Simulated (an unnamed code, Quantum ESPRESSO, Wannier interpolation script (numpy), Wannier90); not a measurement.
# FeCo: intrinsic Hall effects, part 3 of 3

Wanted: a Wannier model of FeCo with spin–orbit coupling, checked against the run, and its Hall response.

Quantum ESPRESSO and Wannier90; PBE, plane waves, spinors with spin–orbit coupling; Wannier interpolation.

So far. Step 9 (Sums over the zone): The model follows the run's bands within 1.5 eV of the Fermi energy to 8.4 meV r.m.s. and 85 meV at worst, inside the 50 and 400 meV that were set as limits. Step 9 (Sums over the zone): On the meshes from coarse to fine the Hall conductivity along the spin axis at 300 K reads -239, -249 and -220 S/cm. The last step changes it by about 13 %, so the sum is not converged.

## Step 10: Spin Hall conductivity by postw90

Level of this step: PBE plane-wave DFT on spinors with spin-orbit coupling, PseudoDojo norm-conserving fully relativistic potentials; Wannier interpolation, rigid bands, intrinsic parts; majority spin along the axis (Wannier90).

postw90 gives one component by its own formula, as a check of size and sign.

Input file w.win:

```
(the same file with)
berry = true
berry_task = shc
shc_method = qiao
berry_kmesh = 25 25 25
shc_alpha = 1
shc_beta = 2
shc_gamma = 3
kubo_adpt_smr = false
kubo_smr_fixed_en_width = 0.02
fermi_energy_min = 17.4145
fermi_energy_max = 19.4145
fermi_energy_step = 0.1
```

Command:

```
OMP_NUM_THREADS=1 mpirun -n 4 postw90.x w > shc.out
```

What it wrote:

```text
[excerpt: banners, tables of k-points and intermediate centres left out]
                                    SYSTEM
                                    ------
                              Lattice Vectors (Ang)
                    a_1     2.857000   0.000000   0.000000
                    a_2     0.000000   2.857000   0.000000
                    a_3     0.000000   0.000000   2.857000
                   Unit Cell Volume:      23.32012  (Ang^3)
                        Reciprocal-Space Vectors (Ang^-1)
                    b_1     2.199225   0.000000   0.000000
                    b_2     0.000000   2.199225   0.000000
                    b_3     0.000000   0.000000   2.199225
 *----------------------------------------------------------------------------*
 |   Site       Fractional Coordinate          Cartesian Coordinate (Ang)     |
 +----------------------------------------------------------------------------+
 | fe   1   0.50000   0.50000   0.50000   |    1.42850   1.42850   1.42850    |
 | co   1   0.00000   0.00000   0.00000   |    0.00000   0.00000   0.00000    |
 *----------------------------------------------------------------------------*
 *-------------------------------- POSTW90 -----------------------------------*
 |  Number of Wannier Functions               :                36             |
 |  Number of electrons per state             :                 1             |
 |  Scissor shift applied to conduction bands :             0.000             |
 |  Number of valence bands                   :       not defined             |
 |  Fermi energy     :      21 steps from   17.415 to   19.415 eV             |
 |  Output verbosity (1=low, 5=high)          :                 1             |
 |  Timing Level (1=low, 5=high)              :                 1             |
[... cut ...]
 +----------------------------------------------------------------------------+
 | Completeness relation is fully satisfied [Eq. (B1), PRB 56, 12847 (1997)]  |
 +----------------------------------------------------------------------------+
 |                  b_k Vectors (Ang^-1) and Weights (Ang^2)                  |
 |                  ----------------------------------------                  |
 |            No.         b_k(x)      b_k(y)      b_k(z)        w_b           |
 |            ---        --------------------------------     --------        |
 +----------------------------------------------------------------------------+
 |                           b_k Directions (Ang^-1)                          |
 |                           -----------------------                          |
 |            No.           x           y           z                         |
 |            ---        --------------------------------                     |
 +----------------------------------------------------------------------------+
 Reading restart information from file w.chk :
 written on   at 19:30:40 ... done
 Reading overlaps from w.mmn in get_AA_R
 Reading spin matrices from w.spn in get_SS_R : Created
 Reading spin matrices from w.spn in get_SHC_R : Created
 Reading overlaps from w.mmn in get_SHC_R
 Properties calculated in module  b e r r y
   * Spin Hall Conductivity
     Qiao's SHC (Phys.Rev.B 98.214402)
     Fermi energy scan
 Calculation started
 Interpolation grid: 25 25 25
 Using fixed smearing
       fixed smearing width    0.020 eV
 Output data files related to Spin Hall conductivity:
   * w-shc-fermiscan.dat
 All done: postw90 exiting
```

The component asked for, z:xy, has its spin off the axis of the moments.

T = 0 K, mesh [25, 25, 25]. Spin Hall conductivity, z:xy against shift of the Fermi energy, zero at the Fermi energy typed for the model:

| shift of the Fermi energy (eV) | spin Hall conductivity, z:xy ((hbar/e) S/cm) |
| --- | --- |
| -1.000 | 939 |
| -0.900 | 736 |
| -0.800 | 211 |
| -0.700 | 72.2 |
| -0.600 | 75.9 |
| -0.500 | 88.5 |
| -0.400 | 77.4 |
| -0.300 | 78.1 |
| -0.200 | 520 |
| -0.100 | 772 |
| 0.000 | 436 |
| 0.100 | 407 |
| 0.200 | 190 |
| 0.300 | 163 |
| 0.400 | 187 |
| 0.500 | 1639 |
| 0.600 | 586 |
| 0.700 | 2729 |
| 0.800 | 3598 |
| 0.900 | 805 |
| 1.000 | 462 |

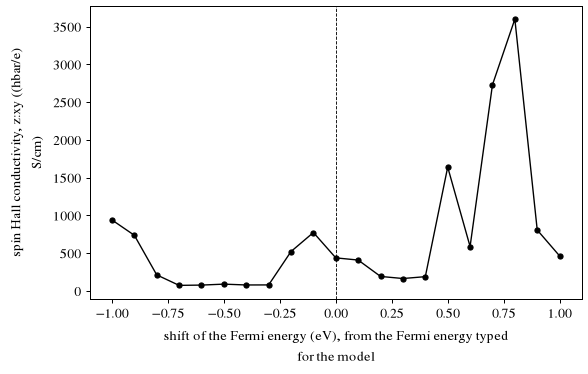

Spin Hall conductivity, z:xy, plotted against shift of the Fermi energy.

The scan is centred on the Fermi energy typed for the model. At zero temperature and on this coarse mesh it is a rough check: at zero shift it gives 436, and the dense sum at 300 K gave 537 for this component.

## Step 11: Results

```yaml
state: ferromagnetic
anomalous_hall_conductivity_at_300_k_yz_zx_xy: -156, -156, 0 S/cm
anomalous_nernst_conductivity_at_300_k: -0.16, -0.16, 0 A/(m K), in doubt
wannier_functions: 36, miss along the path 8.4 meV r.m.s. near the Fermi energy
```

In words: At 300 K the intrinsic Hall conductivity along the spin axis is -220 S/cm (in doubt, see below). In doubt: the Hall value (not converged in the mesh) and the Nernst value (not converged in the mesh). A shift of the Fermi energy by ±0.1 eV moves the largest component between -158 and -117 S/cm. The curvature on the map reaches about 9.5 Å². The search found 2 touching points with a Chern number within 0.2 eV of the Fermi energy; their charges sum to +2, so the list is not whole. No headline spin Hall value is taken, since the listed components don't have their spin along these moments. Only the intrinsic part is computed; wherever there are carriers, scattering adds side-jump and skew parts of either sign. The typed magnetic state was kept; it was not shown to be the lowest, and a real sample may order otherwise.

[Logs and program files are shortened in this print: banners, set-up blocks, solver, clock and traceback lines can be left out without a mark of their own.]

[Logs are printed without paths, hosts, clocks, repeated set-up lines and the standing remarks that a program may print on its own settings, such as how far it seeks lower states.]

[Hosts, paths, dates, database ids (printed as entryN), source tags and the programs' standing remarks are cut or masked in the printed files.]

[Where a cell is said to come from a database of computed structures, the database is the Materials Project.]

[Lattice constants of own cells that a recipe calls measured were typed without a cited source.]

[This study's Quantum ESPRESSO runs used version 7.5.]
